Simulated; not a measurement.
# Angle-resolved view of monolayer T-PtS2, strain -2 %

How far below the vacuum do the levels of monolayer T-PtS2, strain -2 % lie, and where along the normal do they sit? Spin–orbit coupling is left out of the bands unless a step names it.

Calculated with an electronic-structure code; DFT, PBEsol, plane-wave PAW, scalar-relativistic; PAW set soft_1.

### 1. Starting point

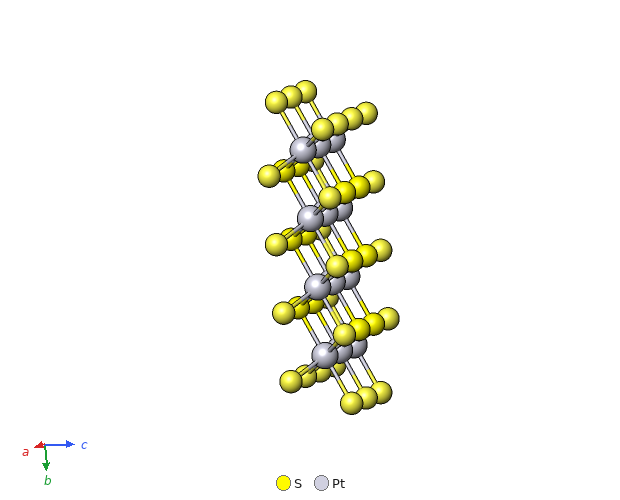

Start, viewed from the side, with the c axis across the page; sulfur yellow, platinum light grey. 2×3×1 cells are drawn. Some periodic images of atoms are drawn too.

The cell holds 3 atoms: 2 S and 1 Pt. Its edges and angles: a = 3.472 Å, b = 3.472 Å, c = 17.288 Å, α = 90.0°, β = 90.0°, γ = 120.0°. It derives from PtS2. How the cell was made: sheets cut from a layered crystal; 1 sheet; biaxial strain (%): -2. Regions: L1, 1 atom (1 S); L2, 1 atom (1 Pt); L3, 1 atom (1 S). Vacuum lies along c.

### 2. Relaxing the atoms

The cut or typed positions aren't at rest, and spectra shift with geometry, so the relaxation comes first. A dispersion term is on.

input.yaml reads:

```yaml
crystal:
  lattice:
    - [3.472336, 0.0, 0.0]
    - [-1.736168, 3.0071311868, 0.0]
    - [0.0, 0.0, 17.2876152]
  atoms:
    - { symbol: S, position: [0.333333333, 0.666666667, 0.566163412] }
    - { symbol: Pt, position: [0.0, 0.0, 0.5] }
    - { symbol: S, position: [0.666666667, 0.333333333, 0.433836588] }
kpoints:
  mp_grid: { grid: [6, 6, 1] }
scf:
  occupations: { method: fermi_dirac, width: 0.02 }
  n_extra_bands: 8
hamiltonian:
  xc: pbesol
  pseudopotentials: { kind: paw, paw: { folder: soft_1 }, xc_functional: pbe }
  dispersion: d3bj
output:
  forces: true
  write_potential: true
  volumetric_format: []
relax:
  f_tol: 0.03
  max_steps: 45
```

Started as:

```
$ dft run input.yaml --threads 4 --pin off --max-ram 11264MiB --backend cpu --events-out ev --progress --plain --runs-dir out
```

Numbers of over 12 decimals in the logs are rounded to 6 here.

The program printed:

```text
scf.n_extra_bands = 8 over 15 filled bands (N_el = 30.0): the run solves 23 bands
Engine: dft, aarch64-unknown-linux-gnu
Pseudopotentials: kind: paw
Pseudopotential: S, paw, valence charge 6, recommended cutoff 420 eV (normal), soft_1/S.paw
Pseudopotential: Pt, paw, valence charge 18, recommended cutoff 420 eV (normal), soft_1/Pt.paw
Functional definition: PBEsol
  exchange = pbesol_x
  correlation = pbesol_c
Crystal: 3 atoms, lattice volume = 180.513 Å³
Basis set: ecut = 420 eV, 3519 PW (Γ), exchange–correlation on 48×48×240 points (8 copies of the dense FFT grid, shifted against one another)
Bands: 23, of which v1, the nominal top of the filled ones, is band 15 counted from 1 (14 counted from 0)
Symmetry: 12 space group operations
Space group: P-3m1 (ITA 164), of the structure as read, at distance tolerance 5.7e-5 Å
k-points: 7 of 36
Non-local potential: S, projectors of the file, l = 0: 2, l = 1: 2, l = 2: 1
Non-local potential: Pt, projectors of the file, l = 0: 3, l = 1: 2, l = 2: 2, l = 3: 1
PAW form: soft (Blöchl's): semilocal exchange-correlation on the pseudo side does not see the compensation charge
PAW frozen core: S, regenerated for the run's functional, and the local potential with it (the file was generated under x = pbe(κ = 0.804, μ = 0.219515), c = pbe(β = 0.066725))
PAW frozen core: Pt, regenerated for the run's functional, and the local potential with it (the file was generated under x = pbe(κ = 0.804, μ = 0.219515), c = pbe(β = 0.066725))
PAW one-centre angular grid: S, 110 points (default); XC on 64 Gauss nodes
PAW one-centre angular grid: Pt, 590 points (default); XC on 64 Gauss nodes
Initial density: superposition of atomic densities (neutral atoms: chi_scale 0, normalization atom)
Initial wavefunctions: pseudopotential atomic-orbital guess
Functional: x = pbesol(κ = 0.804, μ = 0.123457), c = pbesol(β = 0.046)
SCF iter   1: F=—  HF=-14158.202152 eV  |F-HF|=—  |Δ(HF+E_count)|=         —  Δρ=5.61e-2  dr2=6.59e0  ethr=3.10e-3  ⟨swp⟩=10.6  Hψ=1194  notcnv=0
preconditioner: auto → none  [insulator: Δε(μ)=2.133 eV  Ē_g=11.709 eV  σ=0.020 eV  W_gap=1.00  n_scr=10 (ndim 8)  ℏωp=13.0 eV  f_vac=0.663  D(μ)=0.00/eV (n_scr^D=0)  ε∞_Penn≈2.2]
SCF iter   2: F=—  HF=-14158.763378 eV  |F-HF|=—  |Δ(HF+E_count)|=   5.61e-1  Δρ=5.05e-2  dr2=8.86e0  ethr=3.10e-3  ⟨swp⟩=4.6  Hψ=509  notcnv=0  defer=16
SCF iter   3: F=—  HF=-14156.856540 eV  |F-HF|=—  |Δ(HF+E_count)|=    1.91e0  Δρ=1.37e-2  dr2=1.75e-1  ethr=3.10e-3  ⟨swp⟩=4.3  Hψ=444  notcnv=0  defer=14
SCF iter   4: F=—  HF=-14156.824009 eV  |F-HF|=—  |Δ(HF+E_count)|=   3.25e-2  Δρ=3.25e-3  dr2=1.87e-2  ethr=5.83e-4  ⟨swp⟩=2.7  Hψ=325  notcnv=0  defer=17
SCF iter   5: F=—  HF=-14156.819735 eV  |F-HF|=—  |Δ(HF+E_count)|=   4.27e-3  Δρ=6.21e-4  dr2=1.20e-3  ethr=6.23e-5  ⟨swp⟩=2.6  Hψ=250  notcnv=0  defer=17
SCF iter   6: F=—  HF=-14156.819459 eV  |F-HF|=—  |Δ(HF+E_count)|=   2.75e-4  Δρ=8.77e-5  dr2=4.64e-5  ethr=4.01e-6  ⟨swp⟩=2.1  Hψ=255  notcnv=0  defer=17
SCF iter   7: F=-14156.819452 eV  HF=-14156.819453 eV  |F-HF|=6.67e-7  |Δ(HF+E_count)|=   6.79e-6  Δρ=2.36e-5  dr2=1.09e-6  ethr=7.50e-8  ⟨swp⟩=14.0  Hψ=1325  notcnv=0
SCF 1 converged in 7 iterations: F = -14156.819452 eV  dr2 = 1.09e-6
  Residual-converged pass: ⟨swp⟩=1.0  Hψ=189  notcnv=0  max |occ|·‖R‖ = 6.8e-9 eV (tolerance 1.0e-8 eV)  dr2=1.09e-6  dr2_onsite=6.30e-8  max |Δocc| = 0.0e0
  greatest PAW one-centre occupation: 1.000 electrons in one spin orbital (limit 2), on the Pt atom at site 1 (counted from 0), in its partial waves of l = 0
relax step   1: F+E_penalty+E_count = -14156.81945192 eV  Δ(F+E_penalty+E_count) = +0.000e0 eV  max|allowed force component| = 1.623e0 eV/Å  Δτ_max = 0.0000 Å  (7 SCF iters, dr2 threshold 2.25e-5 eV, accepted)
Initial density: handed on by an earlier stage of this run
Initial wavefunctions: those handed on with the density
iter 1 solved again at ethr=1.04e-4 eV; its pass at ethr=3.10e-3 eV (dr2=3.11e-2 eV) is discarded
SCF iter   1: F=—  HF=-14156.996252 eV  |F-HF|=—  |Δ(HF+E_count)|=         —  Δρ=5.64e-3  dr2=3.51e-2  ethr=1.04e-4  ⟨swp⟩=2.0  Hψ=836  notcnv=0  defer=18
preconditioner: auto → none  [insulator: Δε(μ)=2.050 eV  Ē_g=11.528 eV  σ=0.020 eV  W_gap=1.00  n_scr=10 (ndim 8)  ℏωp=13.0 eV  f_vac=0.656  D(μ)=0.00/eV (n_scr^D=0)  ε∞_Penn≈2.3]
SCF iter   2: F=—  HF=-14156.992096 eV  |F-HF|=—  |Δ(HF+E_count)|=   4.16e-3  Δρ=3.61e-3  dr2=2.82e-2  ethr=1.04e-4  ⟨swp⟩=3.0  Hψ=292  notcnv=0  defer=18
SCF iter   3: F=—  HF=-14156.989262 eV  |F-HF|=—  |Δ(HF+E_count)|=   2.83e-3  Δρ=2.21e-3  dr2=1.10e-2  ethr=9.40e-5  ⟨swp⟩=3.3  Hψ=263  notcnv=0  defer=18
SCF iter   4: F=—  HF=-14156.987408 eV  |F-HF|=—  |Δ(HF+E_count)|=   1.85e-3  Δρ=8.67e-4  dr2=1.35e-3  ethr=3.68e-5  ⟨swp⟩=2.0  Hψ=226  notcnv=0  defer=18
SCF iter   5: F=—  HF=-14156.987204 eV  |F-HF|=—  |Δ(HF+E_count)|=   2.04e-4  Δρ=1.74e-4  dr2=4.13e-5  ethr=4.50e-6  ⟨swp⟩=2.4  Hψ=205  notcnv=0  defer=18
SCF iter   6: F=-14156.987192 eV  HF=-14156.987193 eV  |F-HF|=1.12e-6  |Δ(HF+E_count)|=   1.07e-5  Δρ=3.87e-5  dr2=2.12e-6  ethr=1.38e-7  ⟨swp⟩=13.4  Hψ=1311  notcnv=0
SCF 2 converged in 6 iterations: F = -14156.987192 eV  dr2 = 2.12e-6
relax step   2: F+E_penalty+E_count = -14156.98719208 eV  Δ(F+E_penalty+E_count) = -1.677e-1 eV  max|allowed force component| = 1.926e-1 eV/Å  Δτ_max = 0.1217 Å  (6 SCF iters, dr2 threshold 1.00e-4 eV, accepted)
SCF iter   1: F=—  HF=-14156.990011 eV  |F-HF|=—  |Δ(HF+E_count)|=         —  Δρ=6.32e-4  dr2=4.62e-4  ethr=1.55e-5  ⟨swp⟩=4.3  Hψ=515  notcnv=0  defer=18
preconditioner: auto → none  [insulator: Δε(μ)=2.087 eV  Ē_g=11.561 eV  σ=0.020 eV  W_gap=1.00  n_scr=10 (ndim 8)  ℏωp=13.0 eV  f_vac=0.659  D(μ)=0.00/eV (n_scr^D=0)  ε∞_Penn≈2.3]
SCF iter   2: F=—  HF=-14156.989969 eV  |F-HF|=—  |Δ(HF+E_count)|=   4.18e-5  Δρ=3.96e-4  dr2=3.66e-4  ethr=1.54e-6  ⟨swp⟩=2.0  Hψ=271  notcnv=0  defer=18
SCF iter   3: F=—  HF=-14156.989927 eV  |F-HF|=—  |Δ(HF+E_count)|=   4.14e-5  Δρ=2.42e-4  dr2=1.27e-4  ethr=1.22e-6  ⟨swp⟩=2.0  Hψ=194  notcnv=0  defer=18
SCF iter   4: F=—  HF=-14156.989907 eV  |F-HF|=—  |Δ(HF+E_count)|=   2.09e-5  Δρ=1.05e-4  dr2=2.17e-5  ethr=4.25e-7  ⟨swp⟩=1.3  Hψ=161  notcnv=0  defer=18
SCF iter   5: F=-14156.989903 eV  HF=-14156.989903 eV  |F-HF|=2.61e-7  |Δ(HF+E_count)|=   3.28e-6  Δρ=2.17e-5  dr2=5.04e-7  ethr=7.73e-9  ⟨swp⟩=11.6  Hψ=1302  notcnv=0
SCF 3 converged in 5 iterations: F = -14156.989903 eV  dr2 = 5.04e-7
relax step   3: F+E_penalty+E_count = -14156.98990303 eV  Δ(F+E_penalty+E_count) = -2.711e-3 eV  max|allowed force component| = 5.341e-5 eV/Å  Δτ_max = 0.0140 Å  (5 SCF iters, dr2 threshold 2.32e-6 eV, accepted)
iter 1 solved again at ethr=1.69e-9 eV; its pass at ethr=3.10e-3 eV (dr2=5.07e-7 eV) is discarded
SCF iter   1: F=—  HF=-14156.989921 eV  |F-HF|=—  |Δ(HF+E_count)|=         —  Δρ=2.17e-5  dr2=5.06e-7  ethr=1.69e-9  ⟨swp⟩=1.0  Hψ=490  notcnv=0  defer=18
preconditioner: auto → none  [insulator: Δε(μ)=2.085 eV  Ē_g=11.564 eV  σ=0.020 eV  W_gap=1.00  n_scr=10 (ndim 8)  ℏωp=13.0 eV  f_vac=0.659  D(μ)=0.00/eV (n_scr^D=0)  ε∞_Penn≈2.3]
SCF iter   2: F=—  HF=-14156.989903 eV  |F-HF|=—  |Δ(HF+E_count)|=   1.74e-5  Δρ=1.51e-5  dr2=4.79e-7  ethr=1.69e-9  ⟨swp⟩=2.0  Hψ=215  notcnv=0  defer=18
SCF iter   3: F=—  HF=-14156.989903 eV  |F-HF|=—  |Δ(HF+E_count)|=   6.10e-8  Δρ=8.26e-6  dr2=1.02e-7  ethr=1.60e-9  ⟨swp⟩=2.1  Hψ=195  notcnv=0  defer=18
SCF iter   4: F=-14156.989903 eV  HF=-14156.989903 eV  |F-HF|=3.30e-9  |Δ(HF+E_count)|=   1.07e-8  Δρ=3.40e-6  dr2=1.02e-8  ethr=3.33e-10  ⟨swp⟩=10.3  Hψ=987  notcnv=0
SCF 4 converged in 4 iterations: F = -14156.989903 eV  dr2 = 1.02e-8
relax step   4: F+E_penalty+E_count = -14156.98990323 eV  Δ(F+E_penalty+E_count) = -1.951e-7 eV  max|allowed force component| = 1.863e-4 eV/Å  Δτ_max = 0.0000 Å  (4 SCF iters, accepted)
NSCF: frozen V_eff on 7 k-points
the band table was solved once a step of the walk had ended and its energy, with any forces and stress, was formed, with the checks that follow a solve (1286 applications of the Hamiltonian). They found nothing against the state; the energy, forces and stress were not computed again (output.eigenvalues in the input reference)
SCF converged after 4 iterations
Free energy (F): -14156.989903 eV
Harris-Foulkes:  -14156.989903 eV  (|F-HF|=3.30e-9)
Internal energy: -14156.989903 eV  (E = F + TS)
E sigma→0 (E₀):  -14156.989903 eV
Fermi energy:    -0.317664 eV
--- Per-component energies (eV) ---
  E_band       = -662.528181
  E_kinetic    = 807.498269
  E_local      = -17156.253872  (includes V_loc(G=0)·N_el)
  E_nonlocal   = 275.802164
  E_hartree    = 8092.927851
  E_xc         = -406.997215
  E_vxc        = -435.994797  (∫ρ·V_xc dr)
  E_paw        = -10530.195336  (= ΣΔE_a)
  E_vpaw       = -339.440033  (= ΣTr[D̂ρ^β])
  E_aug_tail   = 0.001107  (compensation charges beyond the density's cutoff)
  E_ewald      = 4760.449142
  E_disp       = -0.632942  (pairwise vdW)
  E_core_change = 0.410930  (= ΣΔE_core)
  E_smearing   = -0.000000  (= −TS)
  E_closure    = -0.000000  (closes the sum)
  Σ components = -14156.989903   (vs F -14156.989903, Δ=0.00e0)
--- Forces (eV/Å), atoms counted from 1 ---
  atom   1  S      0.00000000     0.00000000     0.00018631
  atom   2  Pt     0.00000000     0.00000000     0.00000000
  atom   3  S      0.00000000    -0.00000000    -0.00018631
  max |Σ_I F_I| component: 4.63e-18 eV/Å
--- Band table (eV; the first three rows and the last of 7) ---
  k-point 0: bands = [... 11 lower, -2.2683, -2.1929, -1.5328, -1.5328, 2.0326, 2.0326, 4.1735, 4.3958, ... 4 higher]
  k-point 1: bands = [... 11 lower, -3.1661, -1.7551, -1.4534, -1.3629, 0.7549, 1.6606, 4.8336, 5.0754, ... 4 higher]
  k-point 2: bands = [... 11 lower, -3.5982, -2.6320, -2.1246, -1.8258, 0.9538, 1.6185, 4.3640, 6.0620, ... 4 higher]
  k-point 6: bands = [... 11 lower, -3.9330, -3.8612, -2.0450, -2.0450, 0.8537, 0.8537, 5.5635, 7.5774, ... 4 higher]
--- Relaxed structure (4 steps of the walk, 4 accepted, 0 SCFs on fresh bases) ---
  F+E_penalty+E_count = -14156.98990323 eV   max|allowed force component| = 1.863e-4 eV/Å
  atoms:
    - { symbol: S, position: [0.333333, 0.666667, 0.572393] }
    - { symbol: Pt, position: [0, 0, 0.5] }
    - { symbol: S, position: [0.666667, 0.333333, 0.427607] }
```

Elapsed: 1.9 s, on 4 threads of Arm Neoverse V1, shared host; peak memory 0.42 GiB.

Step by step:

```csv
step,energy less that of the first step (eV),largest force component (eV/Å)
1,0.0000,1.6230
2,-0.1677,0.1926
3,-0.1705,0.0001
4,-0.1705,0.0002
```

The run keeps the 12 symmetry operations that it works with, so distortions that break them were not tested.

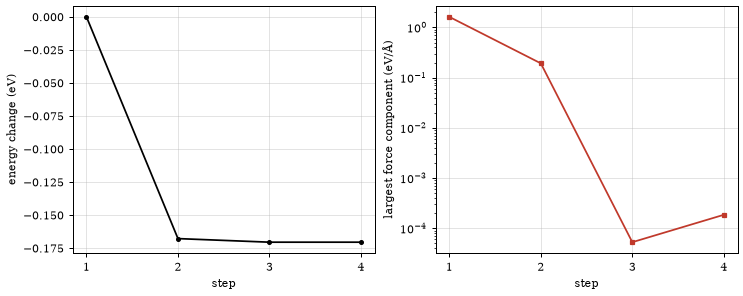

Energy and largest force along the relaxation.

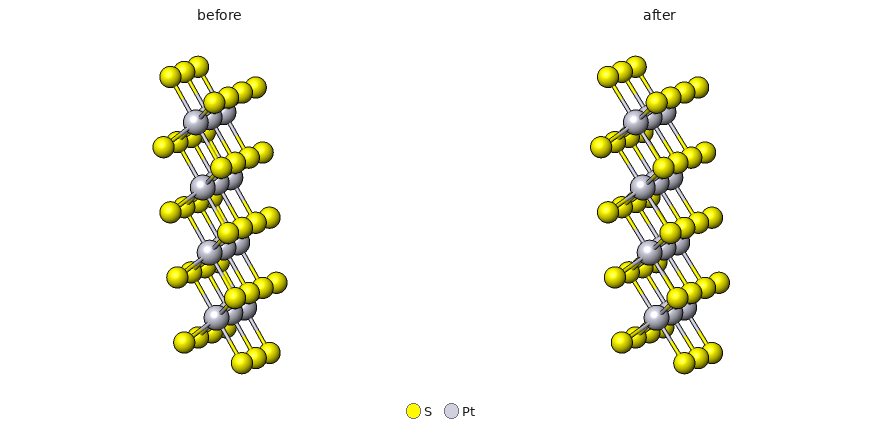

Before and after, at one scale.

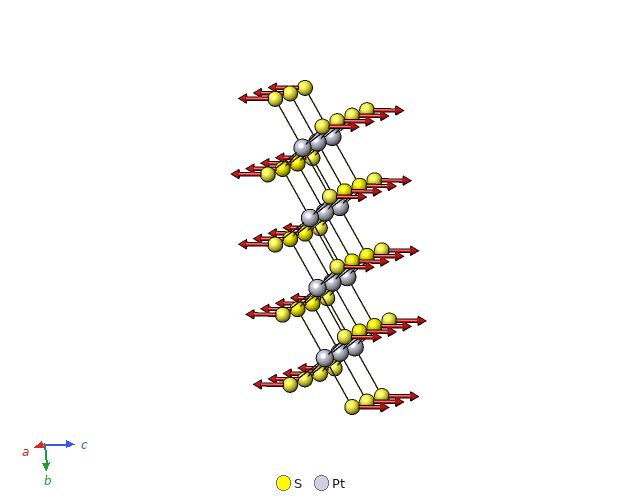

Displacements in the relaxation, exaggerated; the longest in the cell stands for 0.11 Å. 2×3×1 cells are drawn. Some periodic images of atoms are drawn too.

The atoms that moved most (Å):

```csv
atom,dx,dy,dz,length
S1,0.000,0.000,0.108,0.108
S3,0.000,0.000,-0.108,0.108
```

The relaxed structure:

```xyz
3
Lattice="3.4723 0.0000 0.0000 -1.7362 3.0071 0.0000 0.0000 0.0000 17.2876" Properties=species:S:1:pos:R:3
S     0.0000    2.0048    9.8953
Pt    0.0000    0.0000    8.6438
S     1.7362    1.0024    7.3923
```

A gap read on the k-mesh alone can miss the band edges.

Numbers from this step:

* free energy: -14156.9899 eV
* Fermi energy: -0.3177 eV
* symmetry operations: 12
* gap on the k-mesh: 2.085 eV
* ionisation potential, upper face: 6.346 eV
* upper vacuum level less the lowest empty level (Kohn–Sham affinity): 4.261 eV
* ionisation potential, lower face: 6.346 eV

The relaxation ends 57 meV an atom lower, with a largest force component of 1.9e-4 eV/Å.

(Continued in part 2 of 2.)

[Logs are printed without paths, hosts, clocks, repeated set-up lines and the standing remarks that a program may print on its own settings, such as how far it seeks lower states.]

[Hosts, paths, dates, database ids (printed as entryN), source tags and the programs' standing remarks are cut or masked in the printed files.]

[Maps of the electrostatic potential energy from the program leave out the sawtooth potential of an applied field or a dipole correction, so their vacuum need not be flat; work functions include it.]
